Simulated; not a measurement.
# LiF (Griceite, Fm-3m): zone-centre modes under pressure, part 3 of 3

Wanted: Grüneisen parameters and pressure coefficients of the modes of LiF (Griceite, Fm-3m).

DFT PBE, scalar-relativistic, plane waves, PAW; PAW set soft_1.

So far, highest optical mode at the zone centre (no LO-TO term) (cm⁻¹): step 4 (modes at rest) 266; step 6 (volume ratio 1.06) 215.

### Step 7. Ground state of a member: 0.9 times the volume at rest

The cell is set to 0.9 times the volume at rest; symmetry leaves nothing else free, so this is a single point.

input.yaml reads:

```yaml
crystal:
  lattice:
    - [0.0, 1.9634276946, 1.9634276946]
    - [1.9634276946, 0.0, 1.9634276946]
    - [1.9634276946, 1.9634276946, 0.0]
  atoms:
    - { symbol: Li, position: [0.0, 0.0, 0.0] }
    - { symbol: F, position: [0.5, 0.5, 0.5] }
kpoints:
  mp_grid: { grid: [12, 12, 12] }
hamiltonian:
  xc: pbe
  pseudopotentials: { kind: paw, paw: { folder: soft_1 } }
scf:
  occupations: { method: fixed }
output:
  forces: true
  stress: true
  eigenvalues: true
```

The run is started by

```
dft run input.yaml --threads 4 --pin off --max-ram 10240MiB --backend cpu --events-out ev --progress --plain --runs-dir out
```

Numbers of over 12 decimals in the logs are rounded to 6 here.

The log of the run:

```text
[...]
Crystal: 2 atoms, lattice volume = 15.138 Å³
Basis set: ecut = 420 eV, 307 PW (Γ), exchange–correlation on 40×40×40 points (8 copies of the dense FFT grid, shifted against one another)
Bands: 9, of which v1, the nominal top of the filled ones, is band 5 counted from 1 (4 counted from 0)
Symmetry: 48 space group operations
[...]
k-points: 72 of 1728
[...]
Free energy (F): -1016.134152 eV
[...]
Internal energy: -1016.134152 eV  (E = F + TS)
E sigma→0 (E₀):  -1016.134152 eV
Fermi energy:    1.604554 eV
[...]
--- Stress (GPa, compression-positive) ---
        8.781819       0.000000      -0.000000
       -0.000000       8.781819      -0.000000
        0.000000      -0.000000       8.781819
  P = ⅓ Tr σ = 8.7818 GPa (87.818 kbar)
--- Band table (eV; the first three rows and the last of 72) ---
[...]
[key lines of the parts left out:]
SCF converged after 7 iterations
```

Run time: 0.34 s. Hardware: 4 threads of Intel Xeon Platinum 8375C at 2.90GHz (Ice Lake), shared host; peak memory 0.32 GiB; 0.88 s of CPU time.

Numbers from this step:

* pressure: 8.782 GPa
* gap on the k-mesh: 9.806 eV
* volume per atom: 7.569 Å³

The forces vanish by symmetry, at a pressure of 8.78 GPa.

### Step 8. Modes of this member: 0.9 times the volume at rest

The zone-centre modes follow for 0.9 times the volume at rest, with the response to a field.

Edit input.yaml of step 7 so:

```diff
@@ -16,4 +16,6 @@
 output:
-  forces: true
-  stress: true
   eigenvalues: true
+phonons:
+  method: dfpt
+  dielectric: true
+  rigid_motions: translations
```

The log of the run:

```text
[...]
Crystal: 2 atoms, lattice volume = 15.138 Å³
Basis set: ecut = 420 eV, 307 PW (Γ), exchange–correlation on 40×40×40 points (8 copies of the dense FFT grid, shifted against one another)
Bands: 9, of which v1, the nominal top of the filled ones, is band 5 counted from 1 (4 counted from 0)
Symmetry: 48 space group operations
k-points: 163 of 1728 (irreducible under 8 space group operations, time reversal used)
[...]
optical modes at Γ + LO–TO along q̂ = [1.0000, 0.0000, 0.0000]:
      ω (cm⁻¹)  modes    IR ((D/Å)²/amu)
[...]
optical modes at Γ + LO–TO along q̂ = [0.0000, 1.0000, 0.0000]:
      ω (cm⁻¹)  modes    IR ((D/Å)²/amu)
        355.41      2             9.8675
        678.59      1             4.9338
  optical modes at Γ + LO–TO along q̂ = [0.0000, 0.0000, 1.0000]:
      ω (cm⁻¹)  modes    IR ((D/Å)²/amu)
        355.41      2             9.8675
        678.59      1             4.9338
[key lines of the parts left out:]
SCF converged after 8 iterations
Free energy (F): -1016.134152 eV
Fermi energy:    1.604553 eV
```

Run time: 3.3 s. Hardware: 4 threads; peak memory 0.41 GiB.

This step gave:

| Item | Value |
| --- | --- |
| sum-rule residual before enforcement | 2.29e-5 eV/Å² |
| miss of the charge sum rule | 9.95e-6 e |
| highest optical mode at the zone centre (no LO-TO term) | 355.4 cm⁻¹ |
| lowest optical zone-centre mode | 355.4 cm⁻¹ |
| mean high-frequency dielectric constant | 2.080 |
| largest Born charge (third of the trace) | 1.043 e |
| mean static dielectric constant | 7.583 |
| top of the zone-centre spectrum with the field | 678.6 cm⁻¹ |

Without the LO-TO term. Patterns of degenerate modes are one choice out of their space. Modes at Γ, with each element's share of the kinetic energy:

```tsv
mode	frequency (cm⁻¹)	symmetry	Li %	F %
1	0.0	acoustic	27	73
2	0.0	acoustic	27	73
3	0.0	acoustic	27	73
4	355.4	T1u	73	27
5	355.4	T1u	73	27
6	355.4	T1u	73	27
```

Transverse modes. Lines of the infrared spectrum (strongest = 100):

```tsv
position (cm⁻¹)	label	relative intensity
355	T1u	100
```

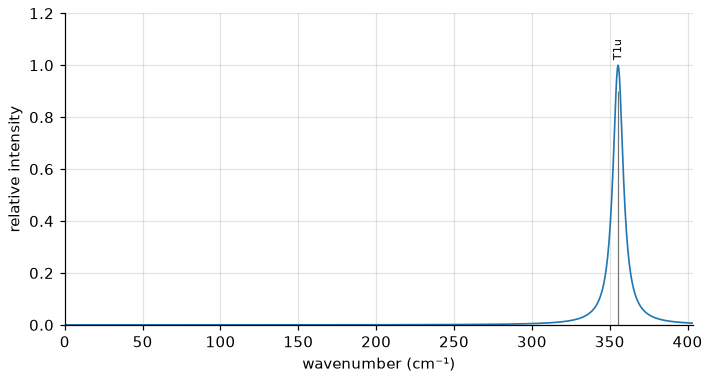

The infrared spectrum, broadened with Lorentzians of width 8 cm⁻¹; bars mark the lines.

The optical mode without the LO-TO term lies at 355.4 cm⁻¹.

For the highest optical mode at the zone centre (no LO-TO term), step 4 gave 266 cm⁻¹; this run, with volume ratio 0.9, gives 355 cm⁻¹ (+34 %).

### Step 9. The series together

The members are set side by side, also those not shown above.

Each row is one cell with its response, relaxed at fixed volume as far as symmetry leaves anything free; energies are extrapolated to zero smearing, and E0 is that at rest; shape and atoms are relaxed in each cell where symmetry leaves them free. State of the crystal along the series:

```tsv
volume ratio	V (Å³/atom)	pressure (GPa)	E - E0 (meV/atom)	gap on mesh (eV)	ε∞	ε0	largest Born charge in size, a third of the trace (e)	top mode with the field, highest of q along x, y and z (cm⁻¹)
0.9	7.569	8.782	21.06	9.806	2.08	7.583	1.043	678.6
0.92	7.737	6.64	13.01	9.594	2.073	8.104	1.045	665.4
0.94	7.905	4.715	7.045	9.392	2.067	8.695	1.047	652.9
0.96	8.074	2.979	3.04	9.2	2.061	9.377	1.05	640.9
0.98	8.242	1.413	0.7613	9.016	2.054	10.17	1.052	629.5
0.99	8.326	0.6902	0.1886	8.927	2.051	10.61	1.053	624
1	8.41	0.002525	0	8.841	2.048	11.1	1.054	618.6
1.02	8.578	-1.273	0.6944	8.673	2.042	12.2	1.056	608.2
1.04	8.746	-2.423	2.619	8.513	2.037	13.54	1.058	598.2
1.06	8.915	-3.462	5.728	8.359	2.031	15.19	1.06	588.7
```

Without the LO-TO term; each mode is tracked from rest by its pattern, and modes that stay within 0.3 cm⁻¹ of each other stand once; shape and atoms are relaxed in each cell where symmetry leaves them free. Optical modes along the series:

```tsv
V (Å³/atom)	mode 4 T1u (cm⁻¹)
7.569	355.4
7.737	336.6
7.905	318.3
8.074	300.4
8.242	282.9
8.326	274.3
8.41	265.8
8.578	248.8
8.746	232
8.915	215.3
```

From cubic fits (parabolas where under five rows exist) of ln ω and P against ln V through the rows within about 4 % of rest: γ = −d ln ω / d ln V and dω/dP = γ ω / B. Slopes at rest:

```tsv
mode	fitted frequency at rest (cm⁻¹)	Grüneisen parameter γ	dω/dP (cm⁻¹/GPa)
mode 4 T1u	265.8	3.21	12.72
longitudinal mode	618.6	0.86	7.94
```

### Step 10. Results

```
members                                                          : 10
highest optical mode at the zone centre (no LO-TO term), at rest : 265.8 cm⁻¹
bulk modulus at rest                                             : 67.0 GPa
mode 4 T1u, γ                                                    : 3.21
longitudinal mode, γ                                             : 0.86
```

In words: The series spans -3.5 to 8.8 GPa, and the slope at rest gives a bulk modulus of 67 GPa. The transverse optical mode has γ = 3.21 and moves by 12.7 cm⁻¹ for each GPa, the longitudinal one has γ = 0.86 and moves by 7.9. ε∞ is 2.05 at rest, with d ln ε∞ / d ln V = -0.15. One k mesh and one cutoff serve the ground states and modes of all volumes; the field response picks its own mesh. These are harmonic frequencies at zero temperature: anharmonic shifts, linewidths and thermal expansion are left out. Only the zone centre was solved, so an instability at another wavevector cannot show here.

[Logs are printed without paths, hosts, clocks, repeated set-up lines and the standing remarks that a program may print on its own settings, such as how far it seeks lower states.]

[Hosts, paths, dates, database ids (printed as entryN), source tags and the programs' standing remarks are cut or masked in the printed files.]
